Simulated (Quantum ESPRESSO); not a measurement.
# Easy axis of NaTiO2 with Quantum ESPRESSO

Aim: the energy of NaTiO2 with its moments along several crystal axes.

Program: Quantum ESPRESSO 7.5. Level of theory: PBE; plane waves with PseudoDojo 0.4.1 SR PBE standard potentials, then spin–orbit coupling on the fully relativistic files of the same set. Results are calculated unless marked as measured.

**1. The starting structure**

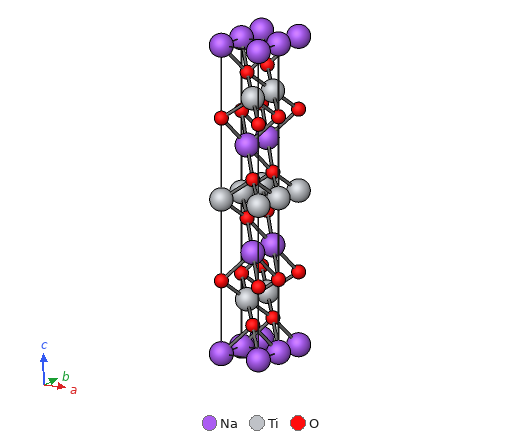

Start, viewed slightly off an axis; sodium purple, titanium light grey, oxygen red. 1×2×1 cells are drawn. This picture shows the conventional cell, with its axes. Bonds to atoms that aren't drawn are left out. Some periodic images of atoms are drawn too.

As a file:

```cif
data_structure
_symmetry_space_group_name_H-M 'P 1'
_symmetry_Int_Tables_number 1
_cell_length_a 5.6724
_cell_length_b 5.6724
_cell_length_c 5.6724
_cell_angle_alpha 30.805
_cell_angle_beta 30.805
_cell_angle_gamma 30.805
_cell_volume 42.45
loop_
_atom_site_label
_atom_site_type_symbol
_atom_site_fract_x
_atom_site_fract_y
_atom_site_fract_z
_atom_site_occupancy
Na1 Na 0.00000 0.00000 0.00000 1
Ti2 Ti 0.50000 0.50000 0.50000 1
O3 O 0.76380 0.76380 0.76380 1
O4 O 0.23620 0.23620 0.23620 1
```

The cell comes from Materials Project 2023-11-01, a database of computed structures, and need not be the stable phase.

**2. Collinear run on scalar-relativistic files**

pw.in reads:

```
&CONTROL
  calculation = 'scf'
  prefix = 'pwscf'
  outdir = './tmp'
  pseudo_dir = './pseudo'
  disk_io = 'low'
/
&SYSTEM
  ibrav = 0
  celldm(1) = 8
  nat = 4
  ntyp = 3
  ecutwfc = 66
  nbnd = 25
  occupations = 'smearing'
  smearing = 'fd'
  degauss = 0.00734986
  nspin = 2
  starting_magnetization(1) = 0
  starting_magnetization(2) = 0.0833
  starting_magnetization(3) = 0
/
&ELECTRONS
  conv_thr = 8d-11
  electron_maxstep = 150
  mixing_beta = 0.3
/
ATOMIC_SPECIES
Na     22.9898 Na.upf
Ti     47.8670 Ti.upf
O      15.9990 O.upf
CELL_PARAMETERS alat
   0.3558806527754    0.2054677906754    1.2753396637647
  -0.3558806527754    0.2054677906754    1.2753396637647
   0.0000000000000   -0.4109355813744    1.2753396637647
ATOMIC_POSITIONS crystal
Na      0.0000000000    0.0000000000    0.0000000000
Ti      0.5000000000    0.5000000000    0.5000000000
O       0.7638036100    0.7638036100    0.7638036100
O       0.2361963900    0.2361963900    0.2361963900
K_POINTS automatic
8 8 8 0 0 0
```

Started as:

```
OMP_NUM_THREADS=1 mpirun -n 4 pw.x -nk 4 -in pw.in > pw.out
```

Log:

```text
Program PWSCF v.7.5 starts

     Message from routine setup:
     using ibrav=0 with symmetry is DISCOURAGED, use correct ibrav instead

     K-points division:     npool     =       4
     Subspace diagonalization in iterative solution of the eigenvalue problem:

     G-vector sticks info
     --------------------
     sticks:   dense  smooth     PW     G-vecs:    dense   smooth      PW
     Sum        1239    1239    399                20765    20765    3847

     Using Slab Decomposition

     bravais-lattice index     =            0
     lattice parameter (alat)  =       8.0000  a.u.
     unit-cell volume          =     286.4806 (a.u.)^3
     number of atoms/cell      =            4
     number of atomic types    =            3
     number of electrons       =        33.00
     number of Kohn-Sham states=           25
     kinetic-energy cutoff     =      66.0000  Ry
     charge density cutoff     =     264.0000  Ry
     scf convergence threshold =      8.0E-11
     mixing beta               =       0.3000
     number of iterations used =            8  plain     mixing
     Exchange-correlation= PBE
                           (   1   4   3   4   0   0   0)

     celldm(1)=   8.000000  celldm(2)=   0.000000  celldm(3)=   0.000000
     celldm(4)=   0.000000  celldm(5)=   0.000000  celldm(6)=   0.000000

     crystal axes: (cart. coord. in units of alat)
               a(1) = (   0.355881   0.205468   1.275340 )
               a(2) = (  -0.355881   0.205468   1.275340 )
               a(3) = (   0.000000  -0.410936   1.275340 )

     reciprocal axes: (cart. coord. in units 2 pi/alat)
               b(1) = (  1.404965  0.811157  0.261368 )
               b(2) = ( -1.404965  0.811157  0.261368 )
               b(3) = ( -0.000000 -1.622314  0.261368 )

     PseudoPot. # 1 for Na read from file:
     Na.upf
     Pseudo is Norm-conserving, Zval =  9.0
     Generated using ONCVPSP code by D. R. Hamann
     Using radial grid of 1992 points,  4 beta functions with:
                l(1) =   0
                l(2) =   0
                l(3) =   1
                l(4) =   1

     PseudoPot. # 2 for Ti read from file:
     Ti.upf
     Pseudo is Norm-conserving + core correction, Zval = 12.0
     Generated using ONCVPSP code by D. R. Hamann
     Using radial grid of 1586 points,  6 beta functions with:
                l(1) =   0
                l(2) =   0
                l(3) =   1
                l(4) =   1
                l(5) =   2
                l(6) =   2

     PseudoPot. # 3 for O  read from file:
     O.upf
     Pseudo is Norm-conserving + core correction, Zval =  6.0
     Generated using ONCVPSP code by D. R. Hamann
     Using radial grid of  936 points,  5 beta functions with:
                l(1) =   0
                l(2) =   0
                l(3) =   1
                l(4) =   1
                l(5) =   2

     atomic species   valence    mass     pseudopotential
     Na                9.00    22.98980     Na( 1.00)
     Ti               12.00    47.86700     Ti( 1.00)
     O                 6.00    15.99900     O ( 1.00)

     Starting magnetic structure
     atomic species   magnetization
     Na              0.000
     Ti              0.083
     O               0.000

     12 Sym. Ops., with inversion, found

   Cartesian axes

     site n.     atom                  positions (alat units)
         1        Na     tau(   1) = (   0.0000000   0.0000000   0.0000000  )
         2        Ti     tau(   2) = (   0.0000000  -0.0000000   1.9130095  )
         3        O      tau(   3) = (   0.0000000  -0.0000000   2.9223271  )
         4        O      tau(   4) = (   0.0000000  -0.0000000   0.9036919  )

     number of k points=    65  Fermi-Dirac smearing, width (Ry)=  0.0073
                       cart. coord. in units 2pi/alat
        k(    1) = (   0.0000000   0.0000000   0.0000000), wk =   0.0019531
        k(    2) = (  -0.0000000  -0.2027893   0.0326710), wk =   0.0117188
        k(    3) = (  -0.0000000  -0.4055786   0.0653421), wk =   0.0117188
        k(    4) = (  -0.0000000  -0.6083679   0.0980131), wk =   0.0117188
        k(    5) = (   0.0000000   0.8111571  -0.1306841), wk =   0.0058594
        [... 60 further k-points ...]

     Dense  grid:    20765 G-vectors     FFT dimensions: (  60,  60,  60)

     Check: negative core charge=   -0.000014
     Generating pointlists ...
     new r_m :   0.2286 (alat units)  1.8284 (a.u.) for type    1
     new r_m :   0.2019 (alat units)  1.6154 (a.u.) for type    2
     new r_m :   0.2019 (alat units)  1.6154 (a.u.) for type    3

     Initial potential from superposition of free atoms

     starting charge      32.9921, renormalised to      33.0000
     Starting wfcs are   23 randomized atomic wfcs +    2 random wfcs

     Self-consistent Calculation

     iteration #  1     ecut=    66.00 Ry     beta= 0.30
     Davidson diagonalization with overlap
     ethr =  1.00E-02,  avg # of iterations =  4.8

     total energy              =    -276.48842737 Ry
     estimated scf accuracy    <       1.03539216 Ry

     total magnetization       =     0.53 Bohr mag/cell
     absolute magnetization    =     0.54 Bohr mag/cell

     iteration #  2     ecut=    66.00 Ry     beta= 0.30
     Davidson diagonalization with overlap
     ethr =  3.14E-03,  avg # of iterations =  2.0

     total energy              =    -276.66885799 Ry
     estimated scf accuracy    <       0.06895637 Ry

     total magnetization       =     0.72 Bohr mag/cell
     absolute magnetization    =     0.75 Bohr mag/cell

     iteration #  3     ecut=    66.00 Ry     beta= 0.30
     Davidson diagonalization with overlap
     ethr =  2.09E-04,  avg # of iterations =  3.3

     total energy              =    -276.67543960 Ry
     estimated scf accuracy    <       0.01767422 Ry

     total magnetization       =     0.66 Bohr mag/cell
     absolute magnetization    =     0.69 Bohr mag/cell

     [... further iterations left out ...]

     iteration # 15     ecut=    66.00 Ry     beta= 0.30
     Davidson diagonalization with overlap
     ethr =  1.18E-11,  avg # of iterations =  2.4

     total energy              =    -276.67696765 Ry
     estimated scf accuracy    <          1.7E-09 Ry

     total magnetization       =     0.70 Bohr mag/cell
     absolute magnetization    =     0.72 Bohr mag/cell

     iteration # 16     ecut=    66.00 Ry     beta= 0.30
     Davidson diagonalization with overlap
     ethr =  5.01E-12,  avg # of iterations =  2.9

     total energy              =    -276.67696767 Ry
     estimated scf accuracy    <          2.8E-10 Ry

     total magnetization       =     0.70 Bohr mag/cell
     absolute magnetization    =     0.72 Bohr mag/cell

     iteration # 17     ecut=    66.00 Ry     beta= 0.30
     Davidson diagonalization with overlap
     ethr =  8.59E-13,  avg # of iterations =  2.1

     total energy              =    -276.67696767 Ry
     estimated scf accuracy    <          1.3E-10 Ry

     total magnetization       =     0.70 Bohr mag/cell
     absolute magnetization    =     0.72 Bohr mag/cell

     iteration # 18     ecut=    66.00 Ry     beta= 0.30
     Davidson diagonalization with overlap
     ethr =  3.92E-13,  avg # of iterations =  2.3

     Magnetic moment per site  (integrated on atomic sphere of radius R)
     atom   1 (R=0.229)  charge=  8.0016  magn=  0.0008
     atom   2 (R=0.202)  charge=  8.9226  magn=  0.4631
     atom   3 (R=0.202)  charge=  5.7014  magn=  0.0098
     atom   4 (R=0.202)  charge=  5.7014  magn=  0.0098

     End of self-consistent calculation

     Number of k-points >= 100: set verbosity='high' to print the bands.

     the Fermi energy is    11.7904 ev

!    total energy              =    -276.67696767 Ry
     estimated scf accuracy    <          1.8E-11 Ry
     smearing contrib. (-TS)   =      -0.00453749 Ry
     internal energy E=F+TS    =    -276.67243019 Ry

     The total energy is F=E-TS. E is the sum of the following terms:
     one-electron contribution =    -107.12828697 Ry
     hartree contribution      =      69.45570103 Ry
     xc contribution           =     -48.19655996 Ry
     ewald contribution        =    -190.80328429 Ry

     total magnetization       =     0.70 Bohr mag/cell
     absolute magnetization    =     0.72 Bohr mag/cell

     convergence has been achieved in  18 iterations

=------------------------------------------------------------------------------=
   JOB DONE.
=------------------------------------------------------------------------------=
```

Run time: 2.7 min. Hardware: 4 MPI ranks of Intel Xeon 6975P-C (Granite Rapids), shared host; peak memory 0.59 GiB.

Spin moment in the atom's sphere by atom:

| atom | spin moment in the atom's sphere (μB) |
| --- | --- |
| Na1 | 0.001 |
| Ti2 | 0.463 |
| O3 | 0.010 |
| O4 | 0.010 |

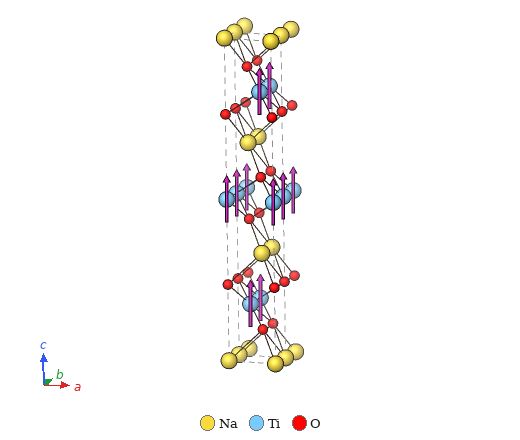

Spin moment in the atom's sphere as arrows, the longest 0.463 μB. Up and down stand for the sign. Arrows give size and sign along the axis of quantisation, drawn up and down the page. Bonds to atoms that aren't drawn are left out. 1×2×1 conventional cells are drawn. Some periodic images of atoms are drawn too.

Numbers from this step:

```yaml
smearing_term_ts: 0.06174 eV
magnetization: 0.702 μB
absolute_magnetization: 0.717 μB
final_state: ferromagnetic
```

**3. One pass along [001] on 10×10×10**

Each pass runs in a folder of its own that holds a copy of a collinear save from that input. The collinear spin density is turned to the axis, and its potential is diagonalised once with spin–orbit coupling on fully relativistic PseudoDojo files; the sums over occupied states, with the smearing term, are then compared.

pass.in reads:

```
&CONTROL
  calculation = 'nscf'
  prefix = 'pwscf'
  outdir = './tmp'
  pseudo_dir = './pseudo_fr'
  disk_io = 'nowf'
/
&SYSTEM
  ibrav = 0
  celldm(1) = 8
  nat = 4
  ntyp = 3
  ecutwfc = 66
  nbnd = 50
  occupations = 'smearing'
  smearing = 'fd'
  degauss = 0.00734986
  noncolin = .true.
  lspinorb = .true.
  lforcet = .true.
  starting_magnetization(1) = 0
  angle1(1) = 0
  angle2(1) = -0
  starting_magnetization(2) = 0.0833
  angle1(2) = 0
  angle2(2) = -0
  starting_magnetization(3) = 0
  angle1(3) = 0
  angle2(3) = -0
/
&ELECTRONS
  conv_thr = 8d-11
  electron_maxstep = 150
  mixing_beta = 0.3
  startingpot = 'file'
  startingwfc = 'random'
  diago_thr_init = 1d-09
  diago_full_acc = .true.
/
ATOMIC_SPECIES
Na     22.9898 Na.upf
Ti     47.8670 Ti.upf
O      15.9990 O.upf
CELL_PARAMETERS alat
   0.3558806527754    0.2054677906754    1.2753396637647
  -0.3558806527754    0.2054677906754    1.2753396637647
   0.0000000000000   -0.4109355813744    1.2753396637647
ATOMIC_POSITIONS crystal
Na      0.0000000000    0.0000000000    0.0000000000
Ti      0.5000000000    0.5000000000    0.5000000000
O       0.7638036100    0.7638036100    0.7638036100
O       0.2361963900    0.2361963900    0.2361963900
K_POINTS automatic
10 10 10 0 0 0
```

Started as:

```
OMP_NUM_THREADS=1 mpirun -n 4 pw.x -nk 4 -in pass.in > pass.out
```

Log:

```text
[banner, memory and clock lines left out]
Program PWSCF v.7.5 starts

     Fixed quantization axis for GGA:     0.000000   -0.000000    1.000000
     Message from routine setup:
     using ibrav=0 with symmetry is DISCOURAGED, use correct ibrav instead

     bravais-lattice index     =            0
     lattice parameter (alat)  =       8.0000  a.u.
     unit-cell volume          =     286.4806 (a.u.)^3
     number of atoms/cell      =            4
     number of atomic types    =            3
     number of electrons       =        33.00
     number of Kohn-Sham states=           50
     kinetic-energy cutoff     =      66.0000  Ry
     charge density cutoff     =     264.0000  Ry
     Exchange-correlation= PBE
                           (   1   4   3   4   0   0   0)
     Noncollinear calculation with spin-orbit

     [... lines left out ...]
     PseudoPot. # 1 for Na read from file:
     Na.upf
     Pseudo is Norm-conserving, Zval =  9.0

     PseudoPot. # 2 for Ti read from file:
     Ti.upf
     Pseudo is Norm-conserving + core correction, Zval = 12.0

     PseudoPot. # 3 for O  read from file:
     O.upf
     Pseudo is Norm-conserving + core correction, Zval =  6.0

     atomic species   valence    mass     pseudopotential
     Na                9.00    22.98980     Na( 1.00)
     Ti               12.00    47.86700     Ti( 1.00)
     O                 6.00    15.99900     O ( 1.00)

     12 Sym. Ops., with inversion, found

   Cartesian axes

     site n.     atom                  positions (alat units)
         1        Na     tau(   1) = (   0.0000000   0.0000000   0.0000000  )
         2        Ti     tau(   2) = (   0.0000000  -0.0000000   1.9130095  )
         3        O      tau(   3) = (   0.0000000  -0.0000000   2.9223271  )
         4        O      tau(   4) = (   0.0000000  -0.0000000   0.9036919  )

     number of k points=   116  Fermi-Dirac smearing, width (Ry)=  0.0073

     Number of k-points >= 100: set verbosity='high' to print them.

     Dense  grid:    20765 G-vectors     FFT dimensions: (  60,  60,  60)

     Check: negative core charge=   -0.000014
     Generating pointlists ...
     new r_m :   0.2286 (alat units)  1.8284 (a.u.) for type    1
     new r_m :   0.2019 (alat units)  1.6154 (a.u.) for type    2
     new r_m :   0.2019 (alat units)  1.6154 (a.u.) for type    3
     Message from routine read_rhog:
     some spin components not found

 -----------
Spin angles Theta, Phi (degree) =   0.0000 -0.0000
 -----------

     The potential is recalculated from file :
     [... lines left out ...]
     Starting wfcs are random

     Band Structure Calculation
     Davidson diagonalization with overlap

     ethr =  1.00E-09,  avg # of iterations = 32.3

     End of band structure calculation

     Number of k-points >= 100: set verbosity='high' to print the bands.

     the Fermi energy is    11.7863 ev
     (compare with:    11.7904 eV, computed in scf)
```

The job ended after 3.8 min (4 MPI ranks; peak memory 0.44 GiB).

**4. One pass along [100] on 10×10×10**

pass.in, as its differences from that of step 3:

```diff
@@ -21,10 +21,10 @@
   starting_magnetization(1) = 0
-  angle1(1) = 0
-  angle2(1) = -0
+  angle1(1) = 90
+  angle2(1) = 0
   starting_magnetization(2) = 0.0833
-  angle1(2) = 0
-  angle2(2) = -0
+  angle1(2) = 90
+  angle2(2) = 0
   starting_magnetization(3) = 0
-  angle1(3) = 0
-  angle2(3) = -0
+  angle1(3) = 90
+  angle2(3) = 0
 /
```

Log:

```text
     [... lines left out ...]
Program PWSCF v.7.5 starts
     [... lines left out ...]
     number of atoms/cell      =            4
     [... lines left out ...]
     number of electrons       =        33.00
     number of Kohn-Sham states=           50
     kinetic-energy cutoff     =      66.0000  Ry
     charge density cutoff     =     264.0000  Ry
     [... lines left out ...]
     Noncollinear calculation with spin-orbit
     [... lines left out ...]
      4 Sym. Ops., with inversion, found
     [... lines left out ...]
     number of k points=   282  Fermi-Dirac smearing, width (Ry)=  0.0073
     [... lines left out ...]
Spin angles Theta, Phi (degree) =  90.0000  0.0000
     [... lines left out ...]
     the Fermi energy is    11.7863 ev
     (compare with:    11.7904 eV, computed in scf)
```

It took 9.8 min on 4 MPI ranks; peak memory 0.44 GiB.

**5. One pass along (0.87 0.50 0.00) on 10×10×10**

pass.in, as its differences from that of step 4:

```diff
@@ -22,9 +22,9 @@
   angle1(1) = 90
-  angle2(1) = 0
+  angle2(1) = 30
   starting_magnetization(2) = 0.0833
   angle1(2) = 90
-  angle2(2) = 0
+  angle2(2) = 30
   starting_magnetization(3) = 0
   angle1(3) = 90
-  angle2(3) = 0
+  angle2(3) = 30
 /
```

Log:

```text
     [... lines left out ...]
Program PWSCF v.7.5 starts
     [... lines left out ...]
     number of atoms/cell      =            4
     [... lines left out ...]
     number of electrons       =        33.00
     number of Kohn-Sham states=           50
     kinetic-energy cutoff     =      66.0000  Ry
     charge density cutoff     =     264.0000  Ry
     [... lines left out ...]
     Noncollinear calculation with spin-orbit
     [... lines left out ...]
      4 Sym. Ops., with inversion, found
     [... lines left out ...]
     number of k points=   282  Fermi-Dirac smearing, width (Ry)=  0.0073
     [... lines left out ...]
Spin angles Theta, Phi (degree) =  90.0000 30.0000
     [... lines left out ...]
     the Fermi energy is    11.7863 ev
     (compare with:    11.7904 eV, computed in scf)
```

Wall time 9.8 min (4 MPI ranks); peak memory 0.44 GiB.

**6. The smearing term**

The sum of energies times occupations is what pw.x prints as eband (for fewer than 100 k points). With Fermi–Dirac smearing the quantity to compare holds −TS as well, computed here from the energies and weights in the run's XML file (meV a cell, from the first axis, mesh 10×10×10):

```csv
axis,plain sum,−TS,free energy
[001],0.0000,0.0000,0.0000
[100],-0.0129,0.0020,-0.0108
(0.87 0.50 0.00),-0.0129,0.0020,-0.0108
```

(Part 1 of 2 ends here.)

[Logs and program files are shortened in this print: banners, set-up blocks, solver, clock and traceback lines can be left out without a mark of their own.]

[Logs are printed without paths, hosts, clocks, repeated set-up lines and the standing remarks that a program may print on its own settings, such as how far it seeks lower states.]

[Hosts, paths, dates, database ids (printed as entryN), source tags and the programs' standing remarks are cut or masked in the printed files.]

[Where a cell is said to come from a database of computed structures, the database is the Materials Project.]
